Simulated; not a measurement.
Geometry relaxation, with input and output: CsO (part 1 of 2)

CsO (4 atoms in the cell), computed with DFT LDA, scalar-relativistic, plane waves, PAW, no spin polarisation.

The structure derives from an entry of the Crystallography Open Database. It belongs to a series of runs on one base structure; here: volume × 1.10, shape and atoms relaxed.

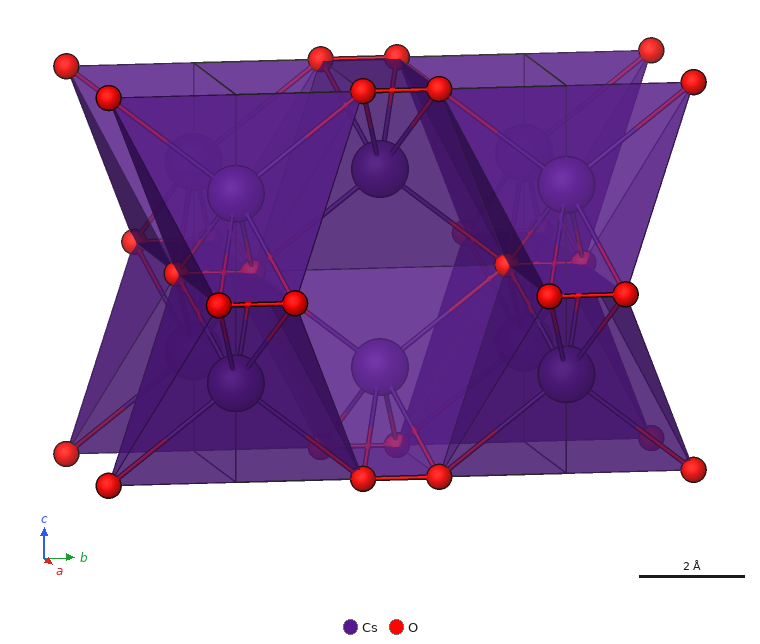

Figure 1. The starting structure (polyhedral view of the cell 2 times as large as that of the calculation, set on its symmetry axes, seen slightly off an axis; polyhedra are completed across the faces of the cell). An atom can appear more than once, as a periodic image.

The input:
```yaml
crystal:
  lattice:
    - [-2.1641410496, 3.2177525472, 3.7459964172]
    - [2.1641410496, -3.2177525472, 3.7459964172]
    - [2.1641410496, 3.2177525472, -3.7459964172]
  atoms:
    - { symbol: Cs, position: [0.2555502772, 0.2555502772, 0.0] }
    - { symbol: Cs, position: [0.7444497228, 0.7444497228, 0.0] }
    - { symbol: O, position: [0.6152406935, 0.0, 0.6152406935] }
    - { symbol: O, position: [0.3847593065, 0.0, 0.3847593065] }
basis:
  ecutwfc: 420
kpoints:
  mp_grid: { grid: [8, 8, 8] }
hamiltonian:
  xc: lda
scf:
  occupations: { method: gaussian, width: 0.02 }
output:
  forces: true
  stress: true
  eigenvalues: true
  write_density: true
  write_potential: true
  elf: true
  volumetric_format: npy
relax:
  adjacent_minimum: "off"
  f_tol: 0.01
  max_steps: 30
  cell: { stress_tol: 0.1, fix: [volume] }
```

Machine: 1 thread of Arm Neoverse V2, 24 GiB of memory available, shared host.

Command:
```bash
dft run input.yaml --threads 1 --pin off --max-ram 2560MiB --backend cpu --events-out ev --progress --plain --runs-dir out
```

What the program printed:
```
Engine: dft, aarch64-unknown-linux-gnu
Pseudopotentials: kind: paw
Pseudopotential: Cs, paw, valence charge 9, recommended cutoff 420 eV (normal), Cs.paw
Pseudopotential: O, paw, valence charge 6, recommended cutoff 420 eV (normal), O.paw
Functional definition: SPW92
  exchange = slater_x
  correlation = pw_c
Crystal: 4 atoms, lattice volume = 104.344 Å³
Basis set: ecut = 420 eV, 2013 PW (Γ)
Bands: 19, of which v1, the nominal top of the filled ones, is band 15 counted from 1 (14 counted from 0)
Symmetry: 8 space group operations
Space group: Immm (ITA 71), of the structure as read, at distance tolerance 4.7e-5 Å
k-points: 95 of 512
Non-local potential: Cs, projectors of the file, l = 0: 3, l = 1: 2, l = 2: 2, l = 3: 2
Non-local potential: O, projectors of the file, l = 0: 2, l = 1: 2, l = 2: 1
PAW form: soft (Blöchl's): semilocal exchange-correlation on the pseudo side does not see the compensation charge
PAW frozen core: Cs, regenerated for the run's functional, and the local potential with it (the file was generated under x = pbe(κ = 0.804, μ = 0.2195149727645171), c = pbe(β = 0.06672455060314922))
PAW frozen core: O, regenerated for the run's functional, and the local potential with it (the file was generated under x = pbe(κ = 0.804, μ = 0.2195149727645171), c = pbe(β = 0.06672455060314922))
PAW one-centre angular grid: Cs, 194 points (default); XC on 64 Gauss nodes
PAW one-centre angular grid: O, 110 points (default); XC on 64 Gauss nodes
Initial density: superposition of atomic densities (neutral atoms: chi_scale 0, normalization atom), corrected by the library's trained network
Initial wavefunctions: pseudopotential atomic-orbital guess
Functional: x = slater, c = lda
SCF iter   1: F=—  HF=-12119.738634 eV  |F-HF|=—  |Δ(HF+E_count)|=         —  Δρ=1.40e-2  dr2=2.21e-1  ethr=1.77e-3  ⟨swp⟩=6.6  Hψ=10585  notcnv=0
preconditioner: auto → none  [insulator: Δε(μ)=1.198 eV  Ē_g=10.051 eV  σ=0.020 eV  W_gap=1.00  n_scr=16 (ndim 8)  ℏωp=17.8 eV  f_vac=0.087  D(μ)=0.00/eV (n_scr^D=0)  ε∞_Penn≈4.1]
SCF iter   2: F=—  HF=-12119.734787 eV  |F-HF|=—  |Δ(HF+E_count)|=   3.85e-3  Δρ=1.36e-2  dr2=1.89e-1  ethr=7.38e-4  ⟨swp⟩=3.0  Hψ=4337  notcnv=0
SCF iter   3: F=—  HF=-12119.688521 eV  |F-HF|=—  |Δ(HF+E_count)|=   4.63e-2  Δρ=1.75e-3  dr2=1.61e-3  ethr=6.30e-4  ⟨swp⟩=2.3  Hψ=3011  notcnv=0
SCF iter   4: F=—  HF=-12119.688245 eV  |F-HF|=—  |Δ(HF+E_count)|=   2.76e-4  Δρ=3.73e-4  dr2=1.22e-4  ethr=5.37e-6  ⟨swp⟩=2.3  Hψ=3810  notcnv=0
SCF iter   5: F=—  HF=-12119.688225 eV  |F-HF|=—  |Δ(HF+E_count)|=   1.96e-5  Δρ=5.65e-5  dr2=1.89e-6  ethr=4.08e-7  ⟨swp⟩=2.7  Hψ=2800  notcnv=0
SCF iter   6: F=—  HF=-12119.688226 eV  |F-HF|=—  |Δ(HF+E_count)|=   6.25e-7  Δρ=1.11e-5  dr2=1.14e-7  ethr=6.31e-9  ⟨swp⟩=2.7  Hψ=3124  notcnv=0
SCF iter   7: F=-12119.688226 eV  HF=-12119.688226 eV  |F-HF|=8.00e-11  |Δ(HF+E_count)|=   1.87e-8  Δρ=1.76e-6  dr2=1.58e-9  ethr=3.33e-10  ⟨swp⟩=8.1  Hψ=11407  notcnv=0
SCF 1 converged in 7 iterations: F = -12119.688226 eV  dr2 = 1.58e-9
  greatest PAW one-centre occupation: 0.928 electrons in one spin orbital (limit 2), on the Cs atom at site 1 (counted from 0), in its partial waves of l = 0
relax step   1: F+E_penalty+E_count = -12119.68822603 eV  Δ(F+E_penalty+E_count) = +0.000e0 eV  max|allowed force component| = 3.332e-1 eV/Å  Δτ_max = 0.0000 Å  P = -2.784 GPa  Ω = 104.344 Å³  fix = [volume]  reactions: volume -2.784 GPa  (7 SCF iters, dr2 threshold 1.00e-7 eV, accepted)
Initial density: handed on by an earlier stage of this run
Initial wavefunctions: those handed on with the density
iter 1 solved again at ethr=9.50e-5 eV; its pass at ethr=3.10e-3 eV (dr2=2.85e-2 eV) is discarded
SCF iter   1: F=—  HF=-12119.694240 eV  |F-HF|=—  |Δ(HF+E_count)|=         —  Δρ=3.54e-3  dr2=2.79e-2  ethr=9.50e-5  ⟨swp⟩=1.8  Hψ=10504  notcnv=0
preconditioner: auto → none  [insulator: Δε(μ)=1.648 eV  Ē_g=10.212 eV  σ=0.020 eV  W_gap=1.00  n_scr=16 (ndim 8)  ℏωp=17.8 eV  f_vac=0.087  D(μ)=0.00/eV (n_scr^D=0)  ε∞_Penn≈4.0]
SCF iter   2: F=—  HF=-12119.686788 eV  |F-HF|=—  |Δ(HF+E_count)|=   7.45e-3  Δρ=2.63e-3  dr2=8.26e-3  ethr=9.30e-5  ⟨swp⟩=3.0  Hψ=3590  notcnv=0
SCF iter   3: F=—  HF=-12119.685071 eV  |F-HF|=—  |Δ(HF+E_count)|=   1.72e-3  Δρ=1.09e-3  dr2=1.14e-3  ethr=2.75e-5  ⟨swp⟩=2.3  Hψ=3335  notcnv=0
SCF iter   4: F=—  HF=-12119.684810 eV  |F-HF|=—  |Δ(HF+E_count)|=   2.61e-4  Δρ=3.26e-4  dr2=8.36e-5  ethr=3.81e-6  ⟨swp⟩=2.1  Hψ=2961  notcnv=0
SCF iter   5: F=—  HF=-12119.684788 eV  |F-HF|=—  |Δ(HF+E_count)|=   2.18e-5  Δρ=4.95e-5  dr2=1.43e-6  ethr=2.79e-7  ⟨swp⟩=2.6  Hψ=2964  notcnv=0
SCF iter   6: F=-12119.684788 eV  HF=-12119.684788 eV  |F-HF|=9.44e-9  |Δ(HF+E_count)|=   1.32e-7  Δρ=8.07e-6  dr2=2.62e-8  ethr=1.33e-9  ⟨swp⟩=9.8  Hψ=14228  notcnv=0
SCF 2 converged in 6 iterations: F = -12119.684788 eV  dr2 = 2.62e-8
relax step   2: F+E_penalty+E_count = -12119.68478775 eV  Δ(F+E_penalty+E_count) = +3.438e-3 eV  max|allowed force component| = 2.037e-1 eV/Å  Δτ_max = 0.0665 Å  P = -2.117 GPa  Ω = 104.344 Å³  fix = [volume]  (6 SCF iters, dr2 threshold 4.00e-7 eV, rejected (line search))
iter 1 solved again at ethr=4.35e-5 eV; its pass at ethr=3.10e-3 eV (dr2=1.31e-2 eV) is discarded
SCF iter   1: F=—  HF=-12119.698361 eV  |F-HF|=—  |Δ(HF+E_count)|=         —  Δρ=2.61e-3  dr2=1.47e-2  ethr=4.35e-5  ⟨swp⟩=1.9  Hψ=10394  notcnv=0
preconditioner: auto → none  [insulator: Δε(μ)=1.457 eV  Ē_g=10.149 eV  σ=0.020 eV  W_gap=1.00  n_scr=16 (ndim 8)  ℏωp=17.8 eV  f_vac=0.087  D(μ)=0.00/eV (n_scr^D=0)  ε∞_Penn≈4.1]
SCF iter   2: F=—  HF=-12119.694073 eV  |F-HF|=—  |Δ(HF+E_count)|=   4.29e-3  Δρ=1.90e-3  dr2=3.16e-3  ethr=4.35e-5  ⟨swp⟩=3.0  Hψ=3618  notcnv=0
SCF iter   3: F=—  HF=-12119.693480 eV  |F-HF|=—  |Δ(HF+E_count)|=   5.93e-4  Δρ=9.12e-4  dr2=7.24e-4  ethr=1.05e-5  ⟨swp⟩=2.1  Hψ=3373  notcnv=0
SCF iter   4: F=—  HF=-12119.693329 eV  |F-HF|=—  |Δ(HF+E_count)|=   1.51e-4  Δρ=3.73e-4  dr2=6.10e-5  ethr=2.41e-6  ⟨swp⟩=2.0  Hψ=2253  notcnv=0
SCF iter   5: F=—  HF=-12119.693319 eV  |F-HF|=—  |Δ(HF+E_count)|=   1.05e-5  Δρ=8.15e-5  dr2=2.14e-6  ethr=2.03e-7  ⟨swp⟩=2.2  Hψ=2394  notcnv=0
SCF iter   6: F=—  HF=-12119.693318 eV  |F-HF|=—  |Δ(HF+E_count)|=   4.93e-7  Δρ=9.50e-6  dr2=3.22e-8  ethr=7.13e-9  ⟨swp⟩=2.1  Hψ=3091  notcnv=0
SCF iter   7: F=—  HF=-12119.693318 eV  |F-HF|=—  |Δ(HF+E_count)|=  8.68e-10  Δρ=7.69e-7  dr2=2.47e-10  ethr=1.07e-10  ⟨swp⟩=2.5  Hψ=3173  notcnv=0
SCF iter   8: F=-12119.693318 eV  HF=-12119.693318 eV  |F-HF|=1.82e-12  |Δ(HF+E_count)|=  1.82e-12  Δρ=1.19e-7  dr2=5.88e-12  ethr=1.00e-12  ⟨swp⟩=6.0  Hψ=8668  notcnv=0
SCF 3 converged in 8 iterations: F = -12119.693318 eV  dr2 = 5.88e-12
relax step   3: F+E_penalty+E_count = -12119.69331810 eV  Δ(F+E_penalty+E_count) = -5.092e-3 eV  max|allowed force component| = 4.725e-2 eV/Å  Δτ_max = 0.0224 Å  P = -2.392 GPa  Ω = 104.344 Å³  energy of the carried Pulay correction = +1.919e-14 eV  fix = [volume]  reactions: volume -2.392 GPa  (8 SCF iters, accepted)
iter 1 solved again at ethr=2.76e-7 eV; its pass at ethr=3.10e-3 eV (dr2=8.28e-5 eV) is discarded
SCF iter   1: F=—  HF=-12119.693467 eV  |F-HF|=—  |Δ(HF+E_count)|=         —  Δρ=6.41e-4  dr2=8.24e-5  ethr=2.76e-7  ⟨swp⟩=2.1  Hψ=10619  notcnv=0
preconditioner: auto → none  [insulator: Δε(μ)=1.507 eV  Ē_g=10.179 eV  σ=0.020 eV  W_gap=1.00  n_scr=16 (ndim 8)  ℏωp=17.8 eV  f_vac=0.085  D(μ)=0.00/eV (n_scr^D=0)  ε∞_Penn≈4.1]
SCF iter   2: F=—  HF=-12119.693456 eV  |F-HF|=—  |Δ(HF+E_count)|=   1.08e-5  Δρ=3.00e-4  dr2=1.62e-5  ethr=2.75e-7  ⟨swp⟩=2.3  Hψ=2868  notcnv=0
SCF iter   3: F=—  HF=-12119.693458 eV  |F-HF|=—  |Δ(HF+E_count)|=   1.97e-6  Δρ=1.51e-4  dr2=1.23e-5  ethr=5.40e-8  ⟨swp⟩=2.0  Hψ=3041  notcnv=0
SCF iter   4: F=—  HF=-12119.693456 eV  |F-HF|=—  |Δ(HF+E_count)|=   2.13e-6  Δρ=4.12e-5  dr2=8.32e-7  ethr=4.09e-8  ⟨swp⟩=2.0  Hψ=2518  notcnv=0
SCF iter   5: F=-12119.693456 eV  HF=-12119.693456 eV  |F-HF|=3.82e-9  |Δ(HF+E_count)|=   1.15e-7  Δρ=8.71e-6  dr2=1.83e-8  ethr=4.65e-10  ⟨swp⟩=6.2  Hψ=11732  notcnv=0
SCF 4 converged in 5 iterations: F = -12119.693456 eV  dr2 = 1.83e-8
relax step   4: F+E_penalty+E_count = -12119.69345586 eV  Δ(F+E_penalty+E_count) = -1.378e-4 eV  max|allowed force component| = 3.941e-3 eV/Å  Δτ_max = 0.0022 Å  P = -2.342 GPa  Ω = 104.344 Å³  energy of the carried Pulay correction = -3.594e-17 eV  fix = [volume]  reactions: volume -2.342 GPa  (5 SCF iters, dr2 threshold 1.40e-7 eV, accepted)
Initial wavefunctions: pseudopotential atomic-orbital guess (no wavefunctions were taken with the density)
iter 1 solved again at ethr=2.42e-7 eV; its pass at ethr=3.10e-3 eV (dr2=7.25e-5 eV) is discarded
SCF iter   1: F=—  HF=-12119.693303 eV  |F-HF|=—  |Δ(HF+E_count)|=         —  Δρ=1.73e-5  dr2=4.16e-8  ethr=2.42e-7  ⟨swp⟩=3.0  Hψ=16071  notcnv=0
eigensolver tolerance schedule: the retry pair's looser diagonalisation over-reported the residual by 1741.14 of it (diagonalisation noise at 0.16 of the residual, at the tolerance the schedule requests for it); recorded, not acted on — ethr = c·dr2/N_el stays at c = 1.0e-1
SCF iter   2: F=—  HF=-12119.693303 eV  |F-HF|=—  |Δ(HF+E_count)|=   1.37e-7  Δρ=9.14e-6  dr2=2.26e-8  ethr=1.39e-10  ⟨swp⟩=2.1  Hψ=3267  notcnv=0
SCF iter   3: F=—  HF=-12119.693303 eV  |F-HF|=—  |Δ(HF+E_count)|=   3.08e-8  Δρ=5.38e-6  dr2=8.90e-9  ethr=7.52e-11  ⟨swp⟩=2.0  Hψ=2943  notcnv=0
SCF iter   4: F=-12119.693303 eV  HF=-12119.693303 eV  |F-HF|=8.19e-11  |Δ(HF+E_count)|=   1.47e-8  Δρ=4.11e-7  dr2=3.60e-11  ethr=1.00e-12  ⟨swp⟩=5.2  Hψ=10337  notcnv=0
SCF 5 converged in 4 iterations: F = -12119.693303 eV  dr2 = 3.60e-11
relax step   5: F+E_penalty+E_count = -12119.69330345 eV  Δ(F+E_penalty+E_count) = +1.524e-4 eV  max|allowed force component| = 4.070e-3 eV/Å  Δτ_max = 0.0000 Å  P = -2.346 GPa  Ω = 104.344 Å³  fix = [volume]  reactions: volume -2.346 GPa  stress off target by 5.15e-2 GPa on what of the cell is left free  SCF on the basis re-selected at this cell (its energy is not comparable with the rows above)  (4 SCF iters)
```

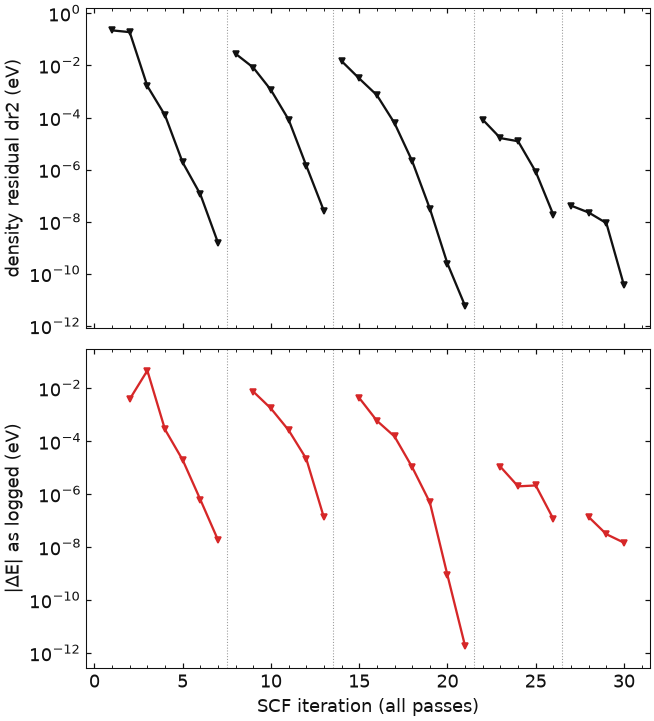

Figure 2. Convergence of the self-consistent field: density residual dr2 and size of the energy change against the SCF iteration. The dotted lines part the SCF passes of the relaxation: geometry steps, rejected trials and re-solves on a re-selected basis. The 5 passes take 4 to 8 iterations each, 30 in all.

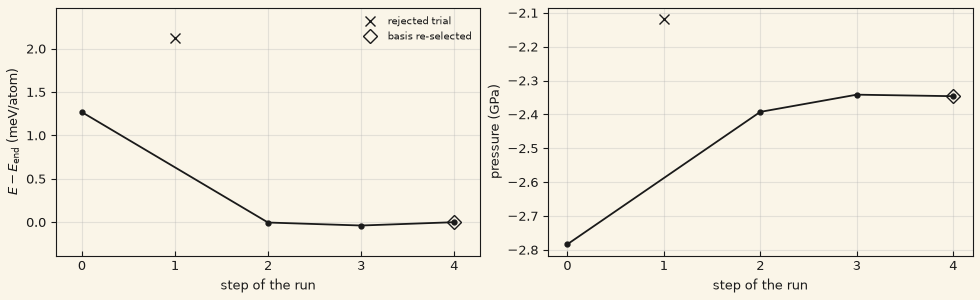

Figure 3. Progress of the relaxation, step by step (the first geometry is step 0 here and step 1 in the log).

The LDA fixed-volume relaxation behind this (4 atoms in its input) took 52 s on one thread of Arm Neoverse V2. The machine was shared with other jobs. The program was a development build.
